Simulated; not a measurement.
**CH7NSi2: a spread of methods and bases**

Aim: run CH7NSi2 under a spread of inputs, and see what each costs and gives.

The runs use an electronic-structure code, Gaussian basis; the settings change from run to run.

## Step 1: The molecule

The geometry comes from an earlier relaxation with PBE0-D4 in a triple-zeta def2 set; it is a stationary point, not always the lowest conformer.

11 atoms, charge 0, spin multiplicity 1.

Atoms are counted from 1 here; the program's logs count them from 0.

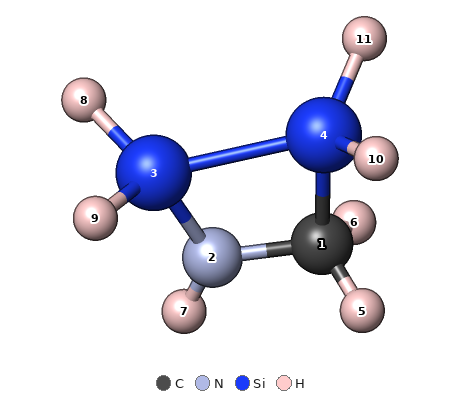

The geometry (carbon dark grey, nitrogen light blue, silicon blue, hydrogen pink); atoms are numbered from 1 in the order of the file.

## Step 2: SPW92/ANO-RCC-VTZP

This run has density fitting with cc-pVTZ-jkfit.

in.yaml

```yaml
crystal:
  periodic: [false, false, false]
  atoms:
    - {symbol: C, position_ang: [-0.672681, 1.010409, -0.052580]}
    - {symbol: N, position_ang: [0.489798, 0.650496, -0.869767]}
    - {symbol: Si, position_ang: [1.103241, -0.896422, -0.404634]}
    - {symbol: Si, position_ang: [-0.705071, -0.578218, 1.024346]}
    - {symbol: H, position_ang: [-0.517168, 1.922099, 0.536583]}
    - {symbol: H, position_ang: [-1.587265, 1.143828, -0.642757]}
    - {symbol: H, position_ang: [0.796970, 1.298557, -1.576730]}
    - {symbol: H, position_ang: [1.062885, -1.951633, -1.460860]}
    - {symbol: H, position_ang: [2.500311, -0.905130, 0.123435]}
    - {symbol: H, position_ang: [-0.473845, -0.345854, 2.475563]}
    - {symbol: H, position_ang: [-1.931774, -1.405332, 0.868101]}
basis:
  gaussian: {orbitals: ANO-RCC-VTZP, fitting: {mean_field: cc-pVTZ-jkfit}}
hamiltonian: {xc: {name: SPW92}}
```

On the command line:

```console
> dft run in.yaml --threads 2 --pin off --events-out ev --progress --plain --max-ram 4352MiB
```

Output:

```text
Functional definition: SPW92
  name "SPW92"
  cite "Dirac, Proc. Camb. Phil. Soc. 26, 376 (1930) doi:10.1017/S0305004100016108"
  cite "Slater, Phys. Rev. 81, 385 (1951) doi:10.1103/PhysRev.81.385"
  cite "Perdew & Wang, Phys. Rev. B 45, 13244 (1992) doi:10.1103/PhysRevB.45.13244"
  exchange = slater_x
  correlation = pw_c
610 factors; integrals over basis functions are off by at most 4.5e-1 eV
mean field evaluation 1: about -18331.4939 eV, gradient 7.9e1 eV
mean field evaluation 2: about -18228.3789 eV, gradient 1.8e2 eV
mean field evaluation 4: about -18344.5081 eV, gradient 1.8e1 eV
mean field evaluation 8: about -18345.2663 eV, gradient 5.2e-2 eV
mean field evaluation 16: about -18345.2670 eV, gradient 4.5e-5 eV
mean field -18345.26695812 eV, -674.1761258423 hartree, gradient 4.5e-5 eV, S^2 0.000000; 0 other end points of the search recorded, 0 dependent functions left out
reference -18345.26701392 eV, -674.1761278931 hartree; 24, 24 occupied and 202, 202 virtual orbitals, 610 factors
Total energy: -18345.26701392 eV, -674.1761278931 hartree
Relativity: scalar
```

It took 3 s on 2 threads of Arm Neoverse V2, shared host; peak memory 0.33 GiB.

## Step 3: r2SCANh/def2-SVP

This run has D3(BJ) dispersion.

Edit in.yaml of step 2 so:

```diff
@@ -15,3 +15,3 @@
 basis:
-  gaussian: {orbitals: ANO-RCC-VTZP, fitting: {mean_field: cc-pVTZ-jkfit}}
-hamiltonian: {xc: {name: SPW92}}
+  gaussian: {orbitals: def2-SVP}
+hamiltonian: {xc: {name: r2SCANh}, dispersion: d3bj}
```

Launched as before.

Output, cut to the lines that bear on the results:

```text
Warning: the engine holds no damping parameters fitted to this dispersion correction and functional, so the run takes those fitted to r2scanh beside the three-body term, which d3bj leaves out (hamiltonian.dispersion, under Limitations)
Functional definition: r2SCANh
  name "r2SCANh"
  cite "Bursch, Neugebauer, Ehlert & Grimme, J. Chem. Phys. 156, 134105 (2022) doi:10.1063/5.0086040"
  cite "Furness, Kaplan, Ning, Perdew & Sun, J. Phys. Chem. Lett. 11, 8208 (2020) doi:10.1021/acs.jpclett.0c02405"
  cite "Furness, Kaplan, Ning, Perdew & Sun, J. Phys. Chem. Lett. 11, 9248 (2020) doi:10.1021/acs.jpclett.0c03077"
  parent r2scan
[...]
1128 factors; their error is unknown
[...]
mean field -18385.75204546 eV, -675.6639253601 hartree, gradient 5.1e-5 eV, S^2 0.000000; 0 other end points of the search recorded, 0 dependent functions left out
reference -18385.75205553 eV, -675.6639257305 hartree; 24, 24 occupied and 75, 75 virtual orbitals, 1128 factors
Total energy: -18385.82801500 eV, -675.6667171896 hartree
```

Wall time 2.5 s (2 threads of Arm Neoverse V2, shared host).

## Step 4: B97/aug-pcseg-2

This run has charge +1, multiplicity 2, restricted open-shell orbitals, atoms shaken by 0.08 Å, the search for lower states set to off.

in.yaml

```yaml
crystal:
  periodic: [false, false, false]
  atoms:
    - {symbol: C, position_ang: [-0.649826, 1.148031, -0.031155]}
    - {symbol: N, position_ang: [0.640028, 0.507768, -0.744882]}
    - {symbol: Si, position_ang: [1.101907, -0.988314, -0.416618]}
    - {symbol: Si, position_ang: [-0.711311, -0.564968, 1.070705]}
    - {symbol: H, position_ang: [-0.623411, 1.894704, 0.597586]}
    - {symbol: H, position_ang: [-1.640309, 1.139376, -0.444079]}
    - {symbol: H, position_ang: [0.698657, 1.314436, -1.533895]}
    - {symbol: H, position_ang: [1.151917, -1.861084, -1.510166]}
    - {symbol: H, position_ang: [2.559391, -0.891491, 0.144443]}
    - {symbol: H, position_ang: [-0.551763, -0.429554, 2.485503]}
    - {symbol: H, position_ang: [-1.931211, -1.340705, 0.752531]}
basis:
  gaussian: {orbitals: aug-pcseg-2}
total_charge: 1
magnetization: {spin_polarized: false, initial_magnetization: 1}
hamiltonian: {xc: {name: B97}}
scf: {lower_state_search: off}
output: {forces: true}
```

Same command.

Output, cut to the lines that bear on the results:

```text
Functional definition: B97
  name "B97"
  cite "Becke, J. Chem. Phys. 107, 8554 (1997) doi:10.1063/1.475007"
[...]
      + integral(e_c_pw_opposite_spin*poly(b97_u_opposite, cos0, cos1, cos2))
[...]
1503 factors; their error is unknown
[...]
mean field -18383.79603580 eV, -675.5920433311 hartree, gradient 1.1e-6 eV, S^2 0.750000; 0 other end points of the search recorded, 0 dependent functions left out
[...]
reference -18383.79607302 eV, -675.5920446989 hartree; 24, 23 occupied and 329, 330 virtual orbitals, 1503 factors
Total energy: -18383.79607302 eV, -675.5920446989 hartree
Atom 0 at    -0.649826     1.148031    -0.031155 Å, force     1.391951    -7.903581     0.265247 eV/Å
Atom 1 at     0.640028     0.507768    -0.744882 Å, force    -4.250654    10.994776    -3.834686 eV/Å
Atom 2 at     1.101907    -0.988314    -0.416618 Å, force     2.207077    -3.533330     2.357191 eV/Å
Atom 3 at    -0.711311    -0.564968     1.070705 Å, force    -1.400726     0.627643    -0.683543 eV/Å
Atom 4 at    -0.623411     1.894704     0.597586 Å, force     1.562141     4.616622     2.665594 eV/Å
Atom 5 at    -1.640309     1.139376    -0.444079 Å, force    -0.106846    -0.332090    -1.767982 eV/Å
Atom 6 at     0.698657     1.314436    -1.533895 Å, force     0.859888    -3.189991     1.346951 eV/Å
Atom 7 at     1.151917    -1.861084    -1.510166 Å, force     0.124407    -1.026718    -1.431146 eV/Å
Atom 8 at     2.559391    -0.891491     0.144443 Å, force    -0.864407    -0.064697     0.198050 eV/Å
Atom 9 at    -0.551763    -0.429554     2.485503 Å, force     0.394624    -0.007315     0.948944 eV/Å
Atom 10 at    -1.931211    -1.340705     0.752531 Å, force     0.082545    -0.181321    -0.064619 eV/Å
Dipole moment:     0.096047     0.200212    -0.214422 e Å
Checks for a lower state left out: stability, starts, cluster_reference, orbital_swaps, neighbouring_geometries, increment
```

It took 29 s on 2 threads of Arm Neoverse V2, shared host; peak memory 0.95 GiB.

Largest force 12.396 eV/Å.

## Step 5: wB97X/6-31G

Options: a grid of angular degree 23.

in.yaml

```yaml
crystal:
  periodic: [false, false, false]
  atoms:
    - {symbol: C, position_ang: [-0.672681, 1.010409, -0.052580]}
    - {symbol: N, position_ang: [0.489798, 0.650496, -0.869767]}
    - {symbol: Si, position_ang: [1.103241, -0.896422, -0.404634]}
    - {symbol: Si, position_ang: [-0.705071, -0.578218, 1.024346]}
    - {symbol: H, position_ang: [-0.517168, 1.922099, 0.536583]}
    - {symbol: H, position_ang: [-1.587265, 1.143828, -0.642757]}
    - {symbol: H, position_ang: [0.796970, 1.298557, -1.576730]}
    - {symbol: H, position_ang: [1.062885, -1.951633, -1.460860]}
    - {symbol: H, position_ang: [2.500311, -0.905130, 0.123435]}
    - {symbol: H, position_ang: [-0.473845, -0.345854, 2.475563]}
    - {symbol: H, position_ang: [-1.931774, -1.405332, 0.868101]}
basis:
  gaussian: {orbitals: 6-31G, final_grid: {core_spheres: 8, valence_spheres: 7, degree: 23}}
hamiltonian: {xc: {name: wB97X}}
```

The command is unchanged.

Output, cut to the lines that bear on the results:

```text
Functional definition: wB97X
  name "wB97X"
  cite "Chai & Head-Gordon, J. Chem. Phys. 128, 084106 (2008) doi:10.1063/1.2834918"
  cite "Becke, J. Chem. Phys. 107, 8554 (1997) doi:10.1063/1.475007"
[...]
  # The coefficients of nought are those of the uniform gas.
[...]
      + exact_x_lr(omega)
[...]
      + integral(e_c_pw_opposite_spin*poly(b97_u_opposite, 1, cos1, cos2, cos3, cos4))
763 factors; integrals over basis functions are off by at most 1.9e-4 eV
297 factors; integrals over basis functions are off by at most 3.5e-6 eV
[...]
mean field -18391.22128023 eV, -675.8649160309 hartree, gradient 2.9e-5 eV, S^2 0.000000; 0 other end points of the search recorded, 0 dependent functions left out
reference -18391.22124755 eV, -675.8649148301 hartree; 24, 24 occupied and 34, 34 virtual orbitals, 763 factors
Total energy: -18391.22124755 eV, -675.8649148301 hartree
```

Run time: 0.9 s. Hardware: 2 threads of Arm Neoverse V2, shared host.

## Step 6: r2SCAN/def2-TZVPP

Options: charge +1, multiplicity 2, D4 dispersion.

Edit in.yaml of step 5 so:

```diff
@@ -15,3 +15,5 @@
 basis:
-  gaussian: {orbitals: 6-31G, final_grid: {core_spheres: 8, valence_spheres: 7, degree: 23}}
-hamiltonian: {xc: {name: wB97X}}
+  gaussian: {orbitals: def2-TZVPP}
+total_charge: 1
+magnetization: {spin_polarized: true, initial_magnetization: 1}
+hamiltonian: {xc: {name: r2SCAN}, dispersion: d4}
```

Same command.

Output, cut to the lines that bear on the results:

```text
Functional definition: r2SCAN
  name "r2SCAN"
  cite "Furness, Kaplan, Ning, Perdew & Sun, J. Phys. Chem. Lett. 11, 8208 (2020) doi:10.1021/acs.jpclett.0c02405"
  cite "Furness, Kaplan, Ning, Perdew & Sun, J. Phys. Chem. Lett. 11, 9248 (2020) doi:10.1021/acs.jpclett.0c03077"
  parent r2scan
[...]
1324 factors; their error is unknown
[...]
mean field -18385.92079591 eV, -675.6701268251 hartree, gradient 2.3e-5 eV, S^2 0.759424; 5 other end points of the search recorded, 0 dependent functions left out
reference -18385.92081301 eV, -675.6701274533 hartree; 24, 23 occupied and 220, 221 virtual orbitals, 1324 factors
Total energy: -18385.97104668 eV, -675.6719735066 hartree
```

It took 20 s on 2 threads of Arm Neoverse V2, shared host; peak memory 0.51 GiB.

⟨S²⟩ 0.759.

## Step 7: B2GP-PLYP/6-31++G**

This run has coordinates scaled by 1.12, a point charge of -1.00 e beside it, high accuracy.

in.yaml

```yaml
crystal:
  periodic: [false, false, false]
  atoms:
    - {symbol: C, position_ang: [-0.753403, 1.131658, -0.058889]}
    - {symbol: N, position_ang: [0.548574, 0.728556, -0.974139]}
    - {symbol: Si, position_ang: [1.235630, -1.003993, -0.453190]}
    - {symbol: Si, position_ang: [-0.789680, -0.647604, 1.147267]}
    - {symbol: H, position_ang: [-0.579228, 2.152751, 0.600973]}
    - {symbol: H, position_ang: [-1.777737, 1.281087, -0.719888]}
    - {symbol: H, position_ang: [0.892606, 1.454384, -1.765937]}
    - {symbol: H, position_ang: [1.190431, -2.185829, -1.636164]}
    - {symbol: H, position_ang: [2.800348, -1.013745, 0.138247]}
    - {symbol: H, position_ang: [-0.530707, -0.387356, 2.772630]}
    - {symbol: H, position_ang: [-2.163587, -1.573972, 0.972273]}
basis:
  gaussian: {orbitals: "6-31++G**", point_charges: [{charge: -1.00, position_ang: [6.349, 0.270, 0.328]}]}
hamiltonian: {xc: {name: B2GP-PLYP}}
accuracy: high
```

The command is unchanged.

Output, cut to the lines that bear on the results:

```text
Functional definition: B2GP-PLYP
  name "B2GP-PLYP"
  cite "Karton, Tarnopolsky, Lamère, Schatz & Martin, J. Phys. Chem. A 112, 12868 (2008) doi:10.1021/jp801805p"
  cite "Becke, Phys. Rev. A 38, 3098 (1988) doi:10.1103/PhysRevA.38.3098"
  cite "Lee, Yang & Parr, Phys. Rev. B 37, 785 (1988) doi:10.1103/PhysRevB.37.785"
[...]
2724 factors; integrals over basis functions are off by at most 3.9e-9 eV
[...]
mean field -18373.15476131 eV, -675.2009837066 hartree, gradient 9.7e-8 eV, S^2 0.000000; 0 other end points of the search recorded, 0 dependent functions left out
12 core orbitals not correlated: weight in the atoms' cores, before any rotation towards them, 1.000 or more for the frozen orbitals, at most 0.000 for the correlated occupied ones
reference -18373.15478716 eV, -675.2009846564 hartree; 12, 12 occupied and 102, 102 virtual orbitals, 2724 factors
second order -16.72267998 eV of doubles, -0.00000000 eV of singles
Total energy: -18379.17495195 eV, -675.4222216319 hartree
```

Wall time 10 s (2 threads of Arm Neoverse V2, shared host); peak memory 0.57 GiB.

(Part 1 of 2 ends here.)
